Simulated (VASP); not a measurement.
# LuH2: the relaxed cell at several levels, part 3 of 3

How close do the usual functionals, with and without dispersion, come to the cell of LuH2? Left out of this account: 1 further run (vcrelax: it diverged and was aborted). LASPH is on for some levels and off for others; the table marks which. The start is a cell from a database of measured crystal structures.

VASP 6.6.1, plane waves and PAW; the level of theory is named at each step.

Still holding for the runs below: The data set Lu_3 holds the 4f electrons frozen in the core, so no f bands or f moments appear. This run has no spin polarisation. Its electron count is odd, so without a moment it is a metal by construction. The k-mesh is coarse for a metal.

So far. Step 4 (Relaxation with r2SCAN): It ends at 10.35 Å³/atom, -2.6 % from the start, with -0.05 GPa left. The conventional cell has a = 4.989 Å. Step 5 (Relaxation with r2SCAN + rVV10): It ends at 10.28 Å³/atom, -3.2 % from the start, with -0.05 GPa left. The conventional cell has a = 4.978 Å. Against plain r2SCAN, the dispersion term moves a by -0.2 %.

## (6) Relaxation with optB88-vdW

This step: optB88-vdW, 4f electrons in the core; plane waves and PAW (Lu_3, H) (VASP 6.6.1).

optB88-vdW pairs nonlocal correlation with a B88-type exchange refitted to the binding of molecular dimers.

INCAR reads:

```
SYSTEM = LuH2
PREC = Accurate
ENCUT = 520
EDIFF = 1E-06
NELM = 100
ISMEAR = -1
SIGMA = 0.05
LREAL = .FALSE.
ALGO = Normal
GGA = BO
AGGAC = 0
LUSE_VDW = .TRUE.
PARAM1 = 0.1833333333
PARAM2 = 0.22
LASPH = .TRUE.
NBANDS = 11
LORBIT = 11
LWAVE = .FALSE.
LCHARG = .FALSE.
KPAR = 4
IBRION = 2
NSW = 60
ISIF = 3
EDIFFG = -0.01
```

POSCAR reads:

```
LuH2
1.0
    0.0000000000      2.5165000000      2.5165000000
    2.5165000000      0.0000000000      2.5165000000
    2.5165000000      2.5165000000      0.0000000000
Lu H
1 2
Direct
    0.0000000000      0.0000000000      0.0000000000
    0.2500000000      0.2500000000      0.2500000000
    0.7500000000      0.7500000000      0.7500000000
```

KPOINTS reads:

```
Automatic mesh
0
Gamma
7 7 7
0 0 0
```

The projector-augmented-wave data sets are Lu_3 and H (PBE family, release 64).

Started as:

```console
mpirun -np 4 vasp_std
```

What it wrote:

```text
[banner, memory and clock lines left out]
running    4 mpi-ranks, on    1 nodes
[...]
[... a notice as in an earlier step ...]

 [... a notice as in an earlier step ...]

 LDA part: xc-table for (Slater+PW92), standard interpolation
 POSCAR, INCAR and KPOINTS ok, starting setup
[...]
entering main loop
       N       E                     dE             d eps       ncg     rms          rms(c)
DAV:   1     0.202083744677E+02    0.20208E+02   -0.52359E+03   690   0.106E+03
DAV:   2    -0.107123264885E+02   -0.30921E+02   -0.30072E+02   722   0.433E+02
DAV:   3    -0.115448423054E+02   -0.83252E+00   -0.83086E+00   705   0.521E+01
DAV:   4    -0.115510431391E+02   -0.62008E-02   -0.61986E-02   713   0.225E+00
[...]
DAV:  10    -0.108380534726E+02   -0.40517E-05   -0.33165E-04   728   0.233E-01    0.955E-02
DAV:  11    -0.108380508353E+02    0.26373E-05   -0.38012E-05   730   0.912E-02    0.150E-02
DAV:  12    -0.108380510181E+02   -0.18274E-06   -0.98047E-07   384   0.104E-02
[...]
DAV:   3    -0.108413665726E+02    0.26749E-02   -0.66505E-03   686   0.190E+00    0.221E-01
DAV:   4    -0.108413493978E+02    0.17175E-04   -0.20425E-04   665   0.165E-01    0.121E-01
DAV:   5    -0.108413473336E+02    0.20641E-05   -0.37854E-05   645   0.730E-02    0.143E-02
DAV:   6    -0.108413460872E+02    0.12464E-05   -0.16791E-06   468   0.112E-02    0.507E-03
DAV:   7    -0.108413460332E+02    0.54032E-07   -0.25900E-07   273   0.144E-02
   2 F= -.10841346E+02 E0= -.10840021E+02  d E =-.329502E-02
 trial-energy change:   -0.003295  1 .order   -0.003262   -0.005893   -0.000631
 step:   1.1152(harm=  1.1200)  dis= 0.00000  next Energy=   -10.841382 (dE=-0.333E-02)
[...]
N       E                     dE             d eps       ncg     rms          rms(c)
DAV:   1    -0.108414943603E+02   -0.14827E-03   -0.36094E-03   446   0.192E+00    0.897E-02
DAV:   2    -0.108414165567E+02    0.77804E-04   -0.14843E-04   707   0.229E-01    0.500E-02
DAV:   3    -0.108413813843E+02    0.35172E-04   -0.88120E-05   681   0.220E-01    0.255E-02
DAV:   4    -0.108413813999E+02   -0.15554E-07   -0.26485E-06   444   0.186E-02
   3 F= -.10841381E+02 E0= -.10840058E+02  d E =-.333038E-02
[...]
reached required accuracy - stopping structural energy minimisation
```

Wall time 62 s (4 MPI ranks of AMD EPYC 7R43, shared host); peak memory 1.2 GiB; 4 min of CPU time.

From OUTCAR (step 6):

```text
  Total       -0.0003641     -0.0003641     -0.0003641      0.0000000      0.0000000     -0.0000000
  in kB       -0.0186522     -0.0186522     -0.0186522      0.0000000      0.0000000     -0.0000000
  external PRESSURE =      -0.0186522 kB  Pullay stress =       0.0000000 kB

 POSITION                                       TOTAL-FORCE (eV/Angst)
 -----------------------------------------------------------------------------------
      0.00000     -0.00000      0.00000        -0.000000     -0.000000     -0.000000
      1.25036      1.25036      1.25036         0.000000      0.000000      0.000000
      3.75109      3.75109      3.75109         0.000000      0.000000     -0.000000
 -----------------------------------------------------------------------------------
    total drift:                                0.000000      0.000000      0.000000

  FREE ENERGIE OF THE ION-ELECTRON SYSTEM (eV)
  ---------------------------------------------------
  free  energy   TOTEN  =       -10.8413813999 eV

  energy  without entropy=      -10.8387347564  energy(sigma->0) =      -10.84005808

[... 2 parts as in an earlier step ...]

[... 2 further parts left out ...]
[key lines of the parts left out:]
E-fermi :   3.0952
```

It ends at 10.43 Å³/atom, -1.9 % from the start, with 0.00 GPa left. The conventional cell has a = 5.001 Å.

## (7) Relaxation with r2SCAN + D4

This step: r2SCAN with D4, 4f electrons in the core; plane waves and PAW (Lu_3, H) (VASP 6.6.1).

A dispersion term adds the long-range attraction that semilocal functionals lack. D4 lets the coefficients depend on atomic charges too.

INCAR: that of step 6 with these lines changed.

```diff
@@ -9,7 +9,8 @@
 ALGO = Normal
-GGA = BO
-AGGAC = 0
-LUSE_VDW = .TRUE.
-PARAM1 = 0.1833333333
-PARAM2 = 0.22
+METAGGA = R2SCAN
+IVDW = 13
+VDW_S6 = 1
+VDW_S8 = 0.6018749
+VDW_A1 = 0.51559235
+VDW_A2 = 5.77342911
 LASPH = .TRUE.
```

POSCAR is that of step 6.

KPOINTS is that of step 6.

Started as:

```console
mpirun -np 4 vasp_std
```

What it wrote:

```text
[... set-up lines as in an earlier step ...]
 entering main loop
       N       E                     dE             d eps       ncg     rms          rms(c)
[... 12 cycles as in an earlier step ...]
   1 F= -.47592546E+02 E0= -.47591173E+02  d E =-.475925E+02
[...]
N       E                     dE             d eps       ncg     rms          rms(c)
DAV:   1    -0.474014147170E+02   -0.44473E-01   -0.13752E+00   440   0.377E+01    0.196E+00
DAV:   2    -0.473758098232E+02    0.25605E-01   -0.63529E-02   693   0.474E+00    0.909E-01
DAV:   3    -0.473636923256E+02    0.12117E-01   -0.30673E-02   686   0.429E+00    0.495E-01
DAV:   4    -0.473637309537E+02   -0.38628E-04   -0.99423E-04   617   0.360E-01    0.395E-01
[...]
DAV:   9    -0.473635448487E+02   -0.32758E-05   -0.14446E-07   274   0.561E-03    0.172E-03
DAV:  10    -0.473635428788E+02    0.19700E-05   -0.74261E-08   265   0.104E-02    0.469E-04
DAV:  11    -0.473635425175E+02    0.36120E-06   -0.29707E-08   247   0.299E-03
   2 F= -.47609870E+02 E0= -.47608527E+02  d E =-.173233E-01
 trial-energy change:   -0.017323  1 .order   -0.016046   -0.029438   -0.002655
 step:   1.0758(harm=  1.0991)  dis= 0.00000  next Energy=   -47.609971 (dE=-0.174E-01)
[...]
N       E                     dE             d eps       ncg     rms          rms(c)
DAV:   1    -0.473630385449E+02    0.50433E-03   -0.77815E-03   446   0.281E+00    0.154E-01
DAV:   2    -0.473629512524E+02    0.87292E-04   -0.37425E-04   696   0.368E-01    0.724E-02
DAV:   3    -0.473629265182E+02    0.24734E-04   -0.18024E-04   675   0.330E-01    0.385E-02
DAV:   4    -0.473629257271E+02    0.79108E-06   -0.58736E-06   551   0.275E-02
   3 F= -.47610102E+02 E0= -.47608762E+02  d E =-.175556E-01
[...]
reached required accuracy - stopping structural energy minimisation
```

Elapsed: 44 s, on 4 MPI ranks; peak memory 0.57 GiB; 2.9 min of CPU time.

Parts of OUTCAR (step 7):

```text
  Edisp (eV):   -0.24718

  Total      -0.01450    -0.01450    -0.01450    -0.00000    -0.00000     0.00000
  in kB      -0.75950    -0.75950    -0.75950    -0.00000    -0.00000     0.00000
  external pressure =       -0.76 kB  Pullay stress =        0.00 kB

 POSITION                                       TOTAL-FORCE (eV/Angst)
 -----------------------------------------------------------------------------------
      0.00000      0.00000      0.00000         0.000000     -0.000000      0.000000
      1.24125      1.24125      1.24125        -0.000000     -0.000000     -0.000000
      3.72374      3.72374      3.72374         0.000000      0.000000      0.000000
 -----------------------------------------------------------------------------------
    total drift:                               -0.000000     -0.000000      0.000000

  FREE ENERGIE OF THE ION-ELECTRON SYSTEM (eV)
  ---------------------------------------------------
  free  energy   TOTEN  =       -47.6101020783 eV

  energy  without entropy=      -47.6074215995  energy(sigma->0) =      -47.60876184

[... 2 parts as in an earlier step ...]

[... 2 further parts left out ...]
[key lines of the parts left out:]
E-fermi :   3.2252
```

Dispersion corrections of this kind ignore metallic screening and tend to overbind metals.

It ends at 10.20 Å³/atom, -4.0 % from the start, with -0.08 GPa left. The conventional cell has a = 4.965 Å. Against plain r2SCAN, the dispersion term moves a by -0.5 %.

## (8) Starting orbitals for the hybrid

This step: LDA, 4f electrons in the core; plane waves and PAW (Lu_3, H) (VASP 6.6.1).

A hybrid converges badly from random orbitals, so a cheap semilocal run writes a WAVECAR on the same mesh first.

INCAR reads:

```
SYSTEM = LuH2
PREC = Accurate
ENCUT = 520
EDIFF = 1E-05
NELM = 100
ISMEAR = -1
SIGMA = 0.05
LREAL = .FALSE.
ALGO = Normal
GGA = CA
NBANDS = 11
LORBIT = 11
LWAVE = .TRUE.
LCHARG = .FALSE.
KPAR = 4
```

POSCAR is that of step 7.

KPOINTS reads:

```
Automatic mesh
0
Gamma
5 5 5
0 0 0
```

Started as:

```console
mpirun -np 4 vasp_std
```

What it wrote:

```text
[banner, memory and clock lines left out]
running    4 mpi-ranks, on    1 nodes
 distrk:  each k-point on    1 cores,    4 groups
 distr:  one band on    1 cores,    1 groups

 POSCAR found type information on POSCAR LuH
 POSCAR found :  2 types and       3 ions
 [... a notice as in an earlier step ...]

 LDA part: xc-table for (Slater(with rela. corr.)+CA(PZ))
 , standard interpolation
 POSCAR, INCAR and KPOINTS ok, starting setup
 FFT: planning ... GRIDC
 FFT: planning ... GRID_SOFT
 FFT: planning ... GRID
 WAVECAR not read
 entering main loop
       N       E                     dE             d eps       ncg     rms          rms(c)
DAV:   1     0.168863730748E+02    0.16886E+02   -0.51967E+03   336   0.107E+03
DAV:   2    -0.135784898225E+02   -0.30465E+02   -0.28926E+02   365   0.401E+02
DAV:   3    -0.144673865566E+02   -0.88890E+00   -0.88584E+00   366   0.704E+01
DAV:   4    -0.144727826045E+02   -0.53960E-02   -0.53952E-02   344   0.221E+00
DAV:   5    -0.144727960615E+02   -0.13457E-04   -0.13456E-04   316   0.101E-01    0.244E+01
DAV:   6    -0.140553939562E+02    0.41740E+00   -0.38806E-01   357   0.889E+00    0.153E+01
DAV:   7    -0.139675620056E+02    0.87832E-01   -0.53178E-01   351   0.105E+01    0.174E+00
DAV:   8    -0.139545030923E+02    0.13059E-01   -0.55470E-02   357   0.360E+00    0.133E-01
DAV:   9    -0.139543641683E+02    0.13892E-03   -0.18503E-03   357   0.523E-01    0.676E-02
DAV:  10    -0.139543610019E+02    0.31665E-05   -0.15338E-04   365   0.162E-01    0.810E-02
DAV:  11    -0.139543543927E+02    0.66092E-05   -0.13770E-05   188   0.694E-02
   1 F= -.13954354E+02 E0= -.13949729E+02  d E =-.924997E-02
 writing wavefunctions
```

The job ended after 3.2 s (4 MPI ranks; peak memory 0.44 GiB).

OUTCAR, selected parts (step 8):

```text
   k-points           NKPTS =     10   k-points in BZ     NKDIM =     10   number of bands    NBANDS=     11

   NELECT =      11.0000    total number of electrons

 E-fermi :   2.8893

 k-point     1 :       0.0000    0.0000    0.0000
  band No.  band energies     occupation
      1     -23.4939      2.00000
      2     -23.4939      2.00000
      3     -23.4939      2.00000
      4      -6.3934      2.00000
      5       2.0908      2.00000
      6       4.2111      0.00000
      7       4.2111      0.00000
      8       4.2111      0.00000
      9       7.0360      0.00000
     10       7.0360      0.00000
    ...

  Total       -1.2089079     -1.2089079     -1.2089079      0.0000000     -0.0000000      0.0000000
  in kB      -60.7691280    -60.7691280    -60.7691280      0.0000000     -0.0000000      0.0000000
  external PRESSURE =     -60.7691280 kB  Pullay stress =       0.0000000 kB

 POSITION                                       TOTAL-FORCE (eV/Angst)
 -----------------------------------------------------------------------------------
      0.00000      0.00000      0.00000        -0.000000     -0.000000     -0.000000
      1.25825      1.25825      1.25825         0.000000      0.000000      0.000000
      3.77475      3.77475      3.77475        -0.000000     -0.000000     -0.000000
 -----------------------------------------------------------------------------------
    total drift:                               -0.000000     -0.000000      0.000000

  FREE ENERGIE OF THE ION-ELECTRON SYSTEM (eV)
  ---------------------------------------------------
  free  energy   TOTEN  =       -13.9543543927 eV

  energy  without entropy=      -13.9451044186  energy(sigma->0) =      -13.94972941

[... 5 parts as in an earlier step ...]

[... 11 further parts left out ...]
```

At this level the cell is under a tension of 6.1 GPa, so at these settings it is away from equilibrium.

Numbers from this step:

```yaml
scf_cycles: 11
irreducible_k_points: 10
free_energy_toten: -13.95 eV
energy_at_zero_smearing: -13.95 eV
fermi_energy: 2.889 eV
pressure: -6.077 GPa
```

## (9) The cells as a table

This step: relaxed cells at several levels; plane waves and PAW (VASP 6.6.1).

This step runs nothing: it gathers the runs above.

Lengths are those of the conventional cell; cost is the wall time of each run, as given at its step, times its ranks, without the set-up around it; LASPH differs between rows, which moves results and costs too. Results by level, by row:

```
         level  volume (Å³/atom)  change from the start (%)  a (Å)  cost (core minutes)  LASPH
           LDA              9.93                       -6.5  4.921                0.493    off
        PBEsol             10.17                       -4.3   4.96                0.613    off
        r2SCAN             10.35                       -2.6  4.989                 2.67     on
r2SCAN + rVV10             10.28                       -3.2  4.978                  6.4     on
    optB88-vdW             10.43                       -1.9  5.001                 4.13     on
   r2SCAN + D4              10.2                         -4  4.965                 2.93     on
```

## (10) Results

```yaml
volume_lda: 9.928 Å³/atom
volume_pbesol: 10.17 Å³/atom
volume_r2scan: 10.35 Å³/atom
volume_r2scan_rvv10: 10.28 Å³/atom
volume_optb88_vdw: 10.43 Å³/atom
volume_r2scan_d4: 10.20 Å³/atom
```

For LuH2 the levels give volumes between 9.928 Å³/atom (LDA) and 10.43 Å³/atom (optB88-vdW), a spread of 5.0 %, while the cost of the finished runs spans a factor of 13. Within 1 % of experiment on every length: r2SCAN and optB88-vdW. The nearest, optB88-vdW, took 1.6 times the core time of r2SCAN and lowers the largest miss from 0.87 to 0.63 %. Thermal and zero-point expansion, often some tenths of a per cent in length, bear on this order: with the measured lengths lowered by an assumed 0.4 % the nearest is still optB88-vdW. The costs hold the number of ionic steps as well as the price of the functional. Adding rVV10 to r2SCAN changes the volume by -0.7 % (a by -0.2 %). Adding D4 to r2SCAN changes the volume by -1.5 % (a by -0.5 %). Pairwise corrections of the D and TS kind ignore the screening in a metal, so they may overbind here. Within 0.02 Å all end in space group Fm-3m; the runs can't lower the symmetry of the start. The k-sampling is coarse for a metal, so the Fermi level, pressures and the shape of the cell carry errors. LASPH is on for some levels and off for others, so differences between them are not the functional's alone. Each is a single relaxation on the plane waves of the start cell, so larger changes of volume carry a basis-set error that was not tested here.

Calculation against experiment:

| quantity | measured | LDA | PBEsol | r2SCAN | r2SCAN + rVV10 | optB88-vdW | r2SCAN + D4 |
| --- | --- | --- | --- | --- | --- | --- | --- |
| lattice constant a (Å) | 5.033 | 4.921 (-2.2 %) | 4.960 (-1.4 %) | 4.989 (-0.9 %) | 4.978 (-1.1 %) | 5.001 (-0.6 %) | 4.965 (-1.4 %) |

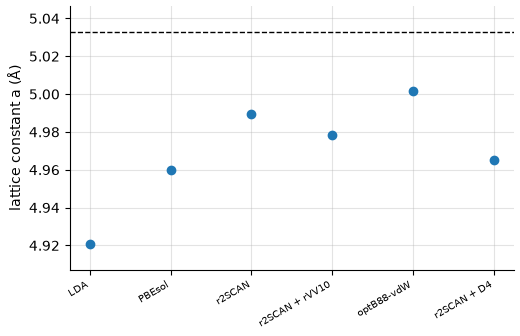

The lattice constant a by level; the dashed line is the measured value.

Measured values from arxiv:2304.04310 (2023).

Verdict: For the lattice constant a, of the levels listed nearest comes optB88-vdW (-0.6 %, good agreement) and farthest LDA (-2.2 %, a clear miss). The grades are ours: good and fair within 0.7 and 1.5 % for the lattice constant a. For lattice constants the calculation has a static lattice, without zero-point motion or thermal expansion.

[Lines on the potential files, build, host, timing and source positions are cut from VASP's logs without a mark.]

[Logs are printed without paths, hosts, clocks, repeated set-up lines and the standing remarks that a program may print on its own settings, such as how far it seeks lower states.]

[Hosts, paths, dates, database ids (printed as entryN), source tags and the programs' standing remarks are cut or masked in the printed files.]

[A measured line is paired with the nearest computed mode of its activity, which favours agreement.]

[In band tables of VASP the shares of atoms and orbitals are scaled to a sum of 1 inside the atoms' spheres.]
